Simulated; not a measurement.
# Cl3HNNb: a spread of methods and bases

How do the results and run time of Cl3HNNb respond when the settings are drawn wide?

Computed with an electronic-structure code, Gaussian basis. Level: the settings change from run to run.

### Step 1. The geometry

An earlier PBE0-D4 in a triple-zeta def2 set relaxation fixed the geometry. Nb takes a core potential in def2 sets; no spin-orbit term is included.

SMILES `[NH]=[Nb]([Cl])([Cl])[Cl]`, 6 atoms, charge 0, spin multiplicity 1.

Atoms are counted from 1 here; the program's logs count them from 0.

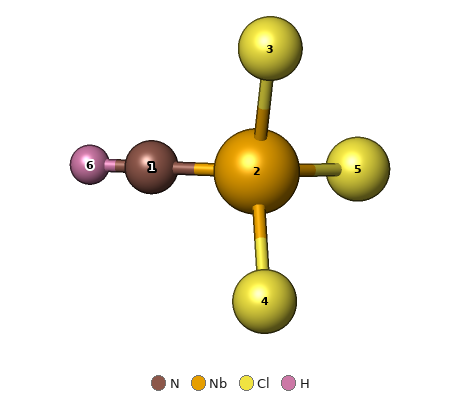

The geometry (nitrogen brown, niobium amber, chlorine yellow, hydrogen pink); atoms are numbered from 1 in the order of the file.

### Step 2. revPBE/def2-mTZVPP

Set apart from the defaults: D3(BJ) with three-body dispersion.

in.yaml reads:

```yaml
crystal:
  periodic: [false, false, false]
  atoms:
    - {symbol: N, position_ang: [-0.549856, 0.570514, 1.032007]}
    - {symbol: Nb, position_ang: [0.179788, -0.191051, -0.330286]}
    - {symbol: Cl, position_ang: [1.800793, -1.583512, 0.469990]}
    - {symbol: Cl, position_ang: [-1.465413, -1.342118, -1.414499]}
    - {symbol: Cl, position_ang: [1.054355, 1.465018, -1.634007]}
    - {symbol: H, position_ang: [-0.977567, 1.017149, 1.830794]}
basis:
  gaussian: {orbitals: def2-mTZVPP}
hamiltonian: {xc: {name: revPBE}, dispersion: d3bjatm}
output: {forces: true}
```

Command:

```console
dft run in.yaml --threads 4 --pin off --events-out ev --progress --plain --max-ram 10444MiB
```

The log of the run:

```text
Functional definition: revPBE
  name "revPBE"
  cite "Zhang & Yang, Phys. Rev. Lett. 80, 890 (1998) doi:10.1103/PhysRevLett.80.890"
  cite "Perdew, Burke & Ernzerhof, Phys. Rev. Lett. 77, 3865 (1996) doi:10.1103/PhysRevLett.77.3865"
  parameter kappa = 1.245
  parameter beta = 0.06672455060314922
  exchange = pbe_x(kappa = kappa, mu = beta*pi^2/3)
  correlation = pbe_c(beta = beta)
1303 factors; their error is unknown
mean field evaluation 1: about -40613.1184 eV, gradient 8.3e1 eV
mean field evaluation 2: about -40487.5644 eV, gradient 1.9e2 eV
mean field evaluation 4: about -40619.1644 eV, gradient 5.5e1 eV
mean field evaluation 8: about -40626.6085 eV, gradient 2.1e-1 eV
mean field evaluation 16: about -40626.6005 eV, gradient 5.2e-4 eV
mean field -40626.60051392 eV, -1493.0000311876 hartree, gradient 4.4e-5 eV, S^2 0.000000; 0 other end points of the search recorded, 0 dependent functions left out
the calculation of the forces begins
reference -40626.60059368 eV, -1493.0000341189 hartree; 36, 36 occupied and 107, 107 virtual orbitals, 1303 factors
Total energy: -40627.09588756 eV, -1493.0182358330 hartree
Atom 0 at    -0.549856     0.570514     1.032007 Å, force    -0.598164     0.624246     1.116643 eV/Å
Atom 1 at     0.179788    -0.191051    -0.330286 Å, force     0.551121    -0.575132    -1.028141 eV/Å
Atom 2 at     1.800793    -1.583512     0.469990 Å, force     0.459336    -0.392656     0.251334 eV/Å
Atom 3 at    -1.465413    -1.342118    -1.414499 Å, force    -0.487429    -0.322777    -0.294844 eV/Å
Atom 4 at     1.054355     1.465018    -1.634007 Å, force     0.243137     0.491012    -0.358606 eV/Å
Atom 5 at    -0.977567     1.017149     1.830794 Å, force    -0.168001     0.175307     0.313614 eV/Å
Dipole moment:    -0.142987     0.149314     0.267085 e Å
```

It took 1.6 s on 4 threads of Arm Neoverse V1, shared host.

Largest force 1.412 eV/Å, dipole 1.62 D.

### Step 3. HF/def2-SVP

This run has the search for lower states set to light.

Edit in.yaml of step 2 so:

```diff
@@ -10,4 +10,5 @@
 basis:
-  gaussian: {orbitals: def2-mTZVPP}
-hamiltonian: {xc: {name: revPBE}, dispersion: d3bjatm}
+  gaussian: {orbitals: def2-SVP}
+hamiltonian: {xc: {name: HF}}
+scf: {lower_state_search: light}
 output: {forces: true}
```

The command is unchanged.

The log of the run, shortened:

```text
Functional definition: HF
  name "HF"
  cite "Fock, Z. Phys. 61, 126 (1930) doi:10.1007/BF01340294"
  parent pbe
[...]
998 factors; integrals over basis functions are off by at most 5.6e-4 eV
[...]
mean field -40534.72637988 eV, -1489.6237190363 hartree, gradient 1.9e-5 eV, S^2 0.000000; 0 other end points of the search recorded, 0 dependent functions left out
[...]
reference -40534.72637988 eV, -1489.6237190363 hartree; 36, 36 occupied and 68, 68 virtual orbitals, 998 factors
Total energy: -40534.72637988 eV, -1489.6237190363 hartree
Atom 0 at    -0.549856     0.570514     1.032007 Å, force     0.557891    -0.582132    -1.041484 eV/Å
Atom 1 at     0.179788    -0.191051    -0.330286 Å, force    -1.043321     1.088917     1.947347 eV/Å
Atom 2 at     1.800793    -1.583512     0.469990 Å, force     0.508183    -0.443327     0.164102 eV/Å
Atom 3 at    -1.465413    -1.342118    -1.414499 Å, force    -0.441478    -0.372908    -0.383650 eV/Å
Atom 4 at     1.054355     1.465018    -1.634007 Å, force     0.291013     0.443016    -0.447589 eV/Å
Atom 5 at    -0.977567     1.017149     1.830794 Å, force     0.127711    -0.133566    -0.238727 eV/Å
Dipole moment:    -0.151899     0.158615     0.283735 e Å
```

It took 0.75 s on 4 threads of Arm Neoverse V1, shared host.

Largest force 2.463 eV/Å, dipole 1.72 D.

### Step 4. B2PLYP/def2-mTZVPP

Edit in.yaml of step 3 so:

```diff
@@ -10,5 +10,4 @@
 basis:
-  gaussian: {orbitals: def2-SVP}
-hamiltonian: {xc: {name: HF}}
-scf: {lower_state_search: light}
+  gaussian: {orbitals: def2-mTZVPP}
+hamiltonian: {xc: {name: B2PLYP}}
 output: {forces: true}
```

The command is unchanged.

The log of the run, shortened:

```text
Functional definition: B2PLYP
  name "B2PLYP"
  cite "Grimme, J. Chem. Phys. 124, 034108 (2006) doi:10.1063/1.2148954"
  cite "Becke, Phys. Rev. A 38, 3098 (1988) doi:10.1103/PhysRevA.38.3098"
  cite "Lee, Yang & Parr, Phys. Rev. B 37, 785 (1988) doi:10.1103/PhysRevB.37.785"
[...]
1368 factors; integrals over basis functions are off by at most 2.9e-4 eV
[...]
mean field -40607.04231731 eV, -1492.2812807192 hartree, gradient 4.4e-6 eV, S^2 0.000000; 0 other end points of the search recorded, 0 dependent functions left out
16 core orbitals not correlated: weight in the atoms' cores, before any rotation towards them, 1.000 or more for the frozen orbitals, at most 0.000 for the correlated occupied ones
reference -40607.04250618 eV, -1492.2812876603 hartree; 20, 20 occupied and 107, 107 virtual orbitals, 1368 factors
second order -34.53545399 eV of doubles, -0.00000000 eV of singles
[...]
Total energy: -40616.36707876 eV, -1492.6239593820 hartree
Atom 0 at    -0.549856     0.570514     1.032007 Å, force    -0.870202     0.908289     1.624699 eV/Å
Atom 1 at     0.179788    -0.191051    -0.330286 Å, force     0.689433    -0.719634    -1.287859 eV/Å
Atom 2 at     1.800793    -1.583512     0.469990 Å, force     0.516059    -0.440359     0.292422 eV/Å
Atom 3 at    -1.465413    -1.342118    -1.414499 Å, force    -0.555630    -0.360883    -0.325754 eV/Å
Atom 4 at     1.054355     1.465018    -1.634007 Å, force     0.270958     0.559881    -0.397882 eV/Å
Atom 5 at    -0.977567     1.017149     1.830794 Å, force    -0.050618     0.052706     0.094375 eV/Å
Dipole moment:    -0.174034     0.181720     0.325055 e Å
```

Wall time 8.5 s (4 threads of Arm Neoverse V1, shared host); peak memory 0.53 GiB.

Largest force 2.055 eV/Å, dipole 1.97 D.

### Step 5. r2SCAN/def2-SVP

Set apart from the defaults: atoms shaken by 0.08 Å, density fitting with def2-universal-jkfit, relativity set to none, the search for lower states set to full.

in.yaml reads:

```yaml
crystal:
  periodic: [false, false, false]
  atoms:
    - {symbol: N, position_ang: [-0.548358, 0.537203, 1.038834]}
    - {symbol: Nb, position_ang: [0.055646, -0.100397, -0.385537]}
    - {symbol: Cl, position_ang: [1.776702, -1.580936, 0.413867]}
    - {symbol: Cl, position_ang: [-1.296029, -1.374098, -1.534572]}
    - {symbol: Cl, position_ang: [1.046867, 1.455225, -1.724115]}
    - {symbol: H, position_ang: [-0.969326, 1.038329, 1.939347]}
basis:
  gaussian: {orbitals: def2-SVP, fitting: {mean_field: def2-universal-jkfit}}
hamiltonian: {xc: {name: r2SCAN}, pseudopotentials: {relativity: none}}
scf: {lower_state_search: full}
output: {forces: true}
```

Launched as before.

The log of the run, shortened:

```text
Functional definition: r2SCAN
  name "r2SCAN"
  cite "Furness, Kaplan, Ning, Perdew & Sun, J. Phys. Chem. Lett. 11, 8208 (2020) doi:10.1021/acs.jpclett.0c02405"
  cite "Furness, Kaplan, Ning, Perdew & Sun, J. Phys. Chem. Lett. 11, 9248 (2020) doi:10.1021/acs.jpclett.0c03077"
  parent r2scan
[...]
734 factors; integrals over basis functions are off by at most 2.0e-1 eV
[...]
mean field -40615.53958583 eV, -1492.5935495778 hartree, gradient 4.0e-5 eV, S^2 0.000000; 2 other end points of the search recorded, 0 dependent functions left out
[...]
reference -40615.53961169 eV, -1492.5935505282 hartree; 36, 36 occupied and 68, 68 virtual orbitals, 734 factors
Total energy: -40615.53961169 eV, -1492.5935505282 hartree
Atom 0 at    -0.548358     0.537203     1.038834 Å, force    -3.110713     3.203903     5.378762 eV/Å
Atom 1 at     0.055646    -0.100397    -0.385537 Å, force     4.690961    -1.789507    -1.211464 eV/Å
Atom 2 at     1.776702    -1.580936     0.413867 Å, force    -0.879761     0.793532    -0.458725 eV/Å
Atom 3 at    -1.296029    -1.374098    -1.534572 Å, force    -1.933394    -1.264047    -1.096073 eV/Å
Atom 4 at     1.046867     1.455225    -1.724115 Å, force     0.043228     0.544137    -0.161465 eV/Å
Atom 5 at    -0.969326     1.038329     1.939347 Å, force     1.189679    -1.488018    -2.451035 eV/Å
Dipole moment:    -0.415299     0.291697     0.250604 e Å
```

It took 4.5 s on 4 threads of Arm Neoverse V1, shared host.

Largest force 6.991 eV/Å, dipole 2.72 D.

### Step 6. B97/def2-TZVP

This run has charge -1, multiplicity 2.

in.yaml reads:

```yaml
crystal:
  periodic: [false, false, false]
  atoms:
    - {symbol: N, position_ang: [-0.549856, 0.570514, 1.032007]}
    - {symbol: Nb, position_ang: [0.179788, -0.191051, -0.330286]}
    - {symbol: Cl, position_ang: [1.800793, -1.583512, 0.469990]}
    - {symbol: Cl, position_ang: [-1.465413, -1.342118, -1.414499]}
    - {symbol: Cl, position_ang: [1.054355, 1.465018, -1.634007]}
    - {symbol: H, position_ang: [-0.977567, 1.017149, 1.830794]}
basis:
  gaussian: {orbitals: def2-TZVP}
total_charge: -1
magnetization: {spin_polarized: true, initial_magnetization: 1}
hamiltonian: {xc: {name: B97}}
output: {forces: true}
```

The command is unchanged.

The log of the run, shortened:

```text
Functional definition: B97
  name "B97"
  cite "Becke, J. Chem. Phys. 107, 8554 (1997) doi:10.1063/1.475007"
[...]
      + integral(e_c_pw_opposite_spin*poly(b97_u_opposite, cos0, cos1, cos2))
1359 factors; their error is unknown
[...]
mean field -40628.57445787 eV, -1493.0725722899 hartree, gradient 1.2e-8 eV, S^2 0.753448; 6 other end points of the search recorded, 0 dependent functions left out
[...]
reference -40628.57450339 eV, -1493.0725739626 hartree; 37, 36 occupied and 151, 152 virtual orbitals, 1359 factors
Total energy: -40628.57450339 eV, -1493.0725739626 hartree
Atom 0 at    -0.549856     0.570514     1.032007 Å, force    -1.039849     1.441001     1.988965 eV/Å
Atom 1 at     0.179788    -0.191051    -0.330286 Å, force    -0.197922    -0.777391     0.238116 eV/Å
Atom 2 at     1.800793    -1.583512     0.469990 Å, force     1.675208    -1.241415     0.461844 eV/Å
Atom 3 at    -1.465413    -1.342118    -1.414499 Å, force    -1.362433    -1.017137    -1.291280 eV/Å
Atom 4 at     1.054355     1.465018    -1.634007 Å, force     0.880419     1.570851    -1.323707 eV/Å
Atom 5 at    -0.977567     1.017149     1.830794 Å, force     0.044578     0.024090    -0.073938 eV/Å
Dipole moment:    -0.129714    -0.018011     0.221840 e Å
```

Run time: 2.7 min. Hardware: 4 threads of Arm Neoverse V1, shared host; peak memory 1.3 GiB.

Largest force 2.667 eV/Å, ⟨S²⟩ 0.753.

### Step 7. PBE0/def2-mTZVPP

Options: a grid of angular degree 23, the search for lower states set to light.

Edit in.yaml of step 6 so:

```diff
@@ -10,6 +10,4 @@
 basis:
-  gaussian: {orbitals: def2-TZVP}
-total_charge: -1
-magnetization: {spin_polarized: true, initial_magnetization: 1}
-hamiltonian: {xc: {name: B97}}
-output: {forces: true}
+  gaussian: {orbitals: def2-mTZVPP, final_grid: {core_spheres: 8, valence_spheres: 7, degree: 23}}
+hamiltonian: {xc: {name: PBE0}}
+scf: {lower_state_search: light}
```

Same command.

The log of the run:

```text
Functional definition: PBE0
  name "PBE0"
  cite "Adamo & Barone, J. Chem. Phys. 110, 6158 (1999) doi:10.1063/1.478522"
  cite "Perdew, Burke & Ernzerhof, Phys. Rev. Lett. 77, 3865 (1996) doi:10.1103/PhysRevLett.77.3865"
  parent pbe
  parameter a = 0.25
  parameter kappa = 0.804
  parameter beta = 0.06672455060314922
  exchange = (1 - a)*pbe_x(kappa = kappa, mu = beta*pi^2/3) + a*exact_x
  correlation = pbe_c(beta = beta)
1396 factors; their error is unknown
mean field evaluation 1: about -40607.2756 eV, gradient 7.3e1 eV
mean field evaluation 2: about -40515.1300 eV, gradient 2.0e2 eV
mean field evaluation 4: about -40616.6238 eV, gradient 2.0e1 eV
mean field evaluation 8: about -40617.6512 eV, gradient 1.9e-1 eV
mean field evaluation 16: about -40617.8458 eV, gradient 1.2e-4 eV
mean field -40617.84577869 eV, -1492.6783006023 hartree, gradient 2.7e-5 eV, S^2 0.000000; 0 other end points of the search recorded, 0 dependent functions left out
reference -40617.84582487 eV, -1492.6783022992 hartree; 36, 36 occupied and 107, 107 virtual orbitals, 1396 factors
Total energy: -40617.84582487 eV, -1492.6783022992 hartree
```

It took 1.3 s on 4 threads of Arm Neoverse V1, shared host.

### Step 8. wB97X/cc-pVTZ-DK

Options: charge -1, multiplicity 2, atoms shaken by 0.08 Å, a grid of angular degree 11.

in.yaml reads:

```yaml
crystal:
  periodic: [false, false, false]
  atoms:
    - {symbol: N, position_ang: [-0.621779, 0.582041, 0.990058]}
    - {symbol: Nb, position_ang: [0.277662, -0.263423, -0.322505]}
    - {symbol: Cl, position_ang: [1.765766, -1.613171, 0.368887]}
    - {symbol: Cl, position_ang: [-1.492481, -1.368995, -1.392897]}
    - {symbol: Cl, position_ang: [0.924249, 1.469397, -1.744160]}
    - {symbol: H, position_ang: [-0.916570, 1.115302, 1.886293]}
basis:
  gaussian: {orbitals: cc-pVTZ-DK, final_grid: {core_spheres: 5, valence_spheres: 4, degree: 11}}
total_charge: -1
magnetization: {spin_polarized: true, initial_magnetization: 1}
hamiltonian: {xc: {name: wB97X}}
```

Launched as before.

The log of the run, shortened:

```text
Functional definition: wB97X
  name "wB97X"
  cite "Chai & Head-Gordon, J. Chem. Phys. 128, 084106 (2008) doi:10.1063/1.2834918"
  cite "Becke, J. Chem. Phys. 107, 8554 (1997) doi:10.1063/1.475007"
[...]
  # The coefficients of nought are those of the uniform gas.
[...]
      + exact_x_lr(omega)
[...]
      + integral(e_c_pw_opposite_spin*poly(b97_u_opposite, 1, cos1, cos2, cos3, cos4))
1764 factors; their error is unknown
273 factors; integrals over basis functions are off by at most 5.2e-5 eV
[...]
mean field -143135.18881908 eV, -5260.1211685856 hartree, gradient 1.9e-5 eV, S^2 0.754844; 4 other end points of the search recorded, 0 dependent functions left out
reference -143135.18877129 eV, -5260.1211668295 hartree; 51, 50 occupied and 172, 173 virtual orbitals, 1764 factors
Total energy: -143135.18877129 eV, -5260.1211668295 hartree
Relativity: scalar
```

It took 34 s on 4 threads of Arm Neoverse V1, shared host; peak memory 2.1 GiB.

⟨S²⟩ 0.755.

### Step 9. B97/def2-TZVPD

Set apart from the defaults: charge +1, multiplicity 2, the search for lower states set to light.

in.yaml reads:

```yaml
crystal:
  periodic: [false, false, false]
  atoms:
    - {symbol: N, position_ang: [-0.549856, 0.570514, 1.032007]}
    - {symbol: Nb, position_ang: [0.179788, -0.191051, -0.330286]}
    - {symbol: Cl, position_ang: [1.800793, -1.583512, 0.469990]}
    - {symbol: Cl, position_ang: [-1.465413, -1.342118, -1.414499]}
    - {symbol: Cl, position_ang: [1.054355, 1.465018, -1.634007]}
    - {symbol: H, position_ang: [-0.977567, 1.017149, 1.830794]}
basis:
  gaussian: {orbitals: def2-TZVPD}
total_charge: 1
magnetization: {spin_polarized: true, initial_magnetization: 1}
hamiltonian: {xc: {name: B97}}
scf: {lower_state_search: light}
output: {forces: true}
```

Same command.

The log of the run, shortened:

```text
Functional definition: B97
  name "B97"
  cite "Becke, J. Chem. Phys. 107, 8554 (1997) doi:10.1063/1.475007"
[...]
      + integral(e_c_pw_opposite_spin*poly(b97_u_opposite, cos0, cos1, cos2))
1489 factors; their error is unknown
[...]
mean field -40617.19677241 eV, -1492.6544500611 hartree, gradient 2.2e-6 eV, S^2 0.767547; 16 other end points of the search recorded, 0 dependent functions left out
[...]
reference -40617.19681011 eV, -1492.6544514465 hartree; 36, 35 occupied and 188, 189 virtual orbitals, 1489 factors
Total energy: -40617.19681011 eV, -1492.6544514465 hartree
Atom 0 at    -0.549856     0.570514     1.032007 Å, force    -1.621639     1.703830     3.170377 eV/Å
Atom 1 at     0.179788    -0.191051    -0.330286 Å, force     2.203694    -2.314783    -4.301214 eV/Å
Atom 2 at     1.800793    -1.583512     0.469990 Å, force    -0.411812     0.370171     0.006853 eV/Å
Atom 3 at    -1.465413    -1.342118    -1.414499 Å, force     0.394101     0.411641     0.303191 eV/Å
Atom 4 at     1.054355     1.465018    -1.634007 Å, force    -0.340736    -0.407006     0.367085 eV/Å
Atom 5 at    -0.977567     1.017149     1.830794 Å, force    -0.223608     0.236146     0.453709 eV/Å
Dipole moment:    -0.155363     0.184595     0.575424 e Å
```

It took 2.9 min on 4 threads of Arm Neoverse V1, shared host; peak memory 1.5 GiB.

Largest force 5.359 eV/Å, ⟨S²⟩ 0.768.

### Step 10. B97M-V/def2-TZVPD

Set apart from the defaults: high accuracy.

Edit in.yaml of step 9 so:

```diff
@@ -11,6 +11,3 @@
   gaussian: {orbitals: def2-TZVPD}
-total_charge: 1
-magnetization: {spin_polarized: true, initial_magnetization: 1}
-hamiltonian: {xc: {name: B97}}
-scf: {lower_state_search: light}
-output: {forces: true}
+hamiltonian: {xc: {name: B97M-V}}
+accuracy: high
```

Launched as before.

The log of the run, shortened:

```text
Functional definition: B97M-V
  name "B97M-V"
  cite "Mardirossian & Head-Gordon, J. Chem. Phys. 142, 074111 (2015) doi:10.1063/1.4907719"
  cite "Becke, J. Chem. Phys. 107, 8554 (1997) doi:10.1063/1.475007"
  cite "Vydrov & Van Voorhis, J. Chem. Phys. 133, 244103 (2010) doi:10.1063/1.3521275"
  # Of w^i u^j: cxij and so on, Table III.
[...]
  gx(w, u) = cx00 + cx01*u + cx02*u^2 + (cx10 + cx11*u)*w
  gss(w, u) = css00 + css02*u^2 + css10*w + (css32*w^3 + css42*w^4)*u^2
  gos(w, u) = cos00 + cos01*u + cos03*u^3 + cos10*w + cos32*w^3*u^2
[...]
      + integral(e_c_pw_mod_opposite_spin*gos(b97_w_opposite, b97_u_opposite)) + vv10(b, c)
3544 factors; integrals over basis functions are off by at most 3.6e-9 eV
[...]
mean field -40623.60700485 eV, -1492.8900217586 hartree, gradient 4.3e-8 eV, S^2 0.000000; 0 other end points of the search recorded, 0 dependent functions left out
reference -40623.60701541 eV, -1492.8900221464 hartree; 36, 36 occupied and 188, 188 virtual orbitals, 3544 factors
Total energy: -40623.60701541 eV, -1492.8900221464 hartree
```

Wall time 61 s (4 threads of Arm Neoverse V1, shared host); peak memory 1.6 GiB.

### Step 11. All runs side by side

```csv
level,charge,multiplicity,geometry,functions,energy (eV),time
revPBE/def2-mTZVPP,0,1,relaxed,143,-40627.096,1.6 s
HF/def2-SVP,0,1,relaxed,104,-40534.726,0.75 s
B2PLYP/def2-mTZVPP,0,1,relaxed,143,-40616.367,8.5 s
r2SCAN/def2-SVP,0,1,shaken,104,-40615.540,4.5 s
B97/def2-TZVP,-1,2,relaxed,188,-40628.575,2.7 min
PBE0/def2-mTZVPP,0,1,relaxed,143,-40617.846,1.3 s
wB97X/cc-pVTZ-DK,-1,2,shaken,223,-143135.189,34 s
B97/def2-TZVPD,1,2,relaxed,224,-40617.197,2.9 min
B97M-V/def2-TZVPD,0,1,relaxed,224,-40623.607,61 s
```

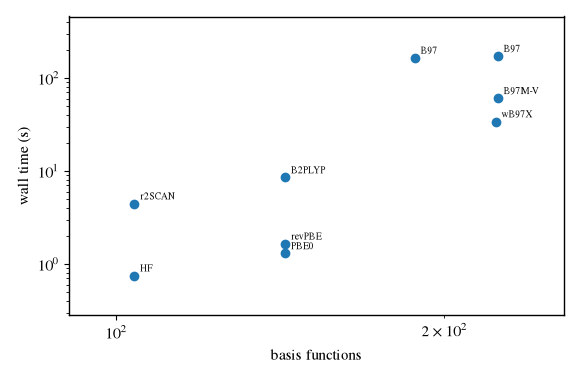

Wall time against the number of basis functions (shared host).

### Step 12. Results

| quantity | value |
| --- | --- |
| runs | 9 |
| quickest | HF/def2-SVP, 0.75 s |
| slowest | B97/def2-TZVPD, 2.9 min |
| spread of total energies, same state and geometry | 92.4 eV |
| dipole, same state and geometry | 1.62 to 1.97 D |

B97/def2-TZVPD took 229 times as long as HF/def2-SVP. The jobs differ in tasks and options as well as level. The totals spread over 92 eV; they can't be compared across methods or bases. At the PBE0-D4/def2-TZVP geometry and in the same state, the sound runs without point charges leave forces up to 2.46 eV/Å (HF/def2-SVP), against 7.0 eV/Å where the atoms were moved. At that geometry and state the dipole changes by 22 % between the lowest and highest value.
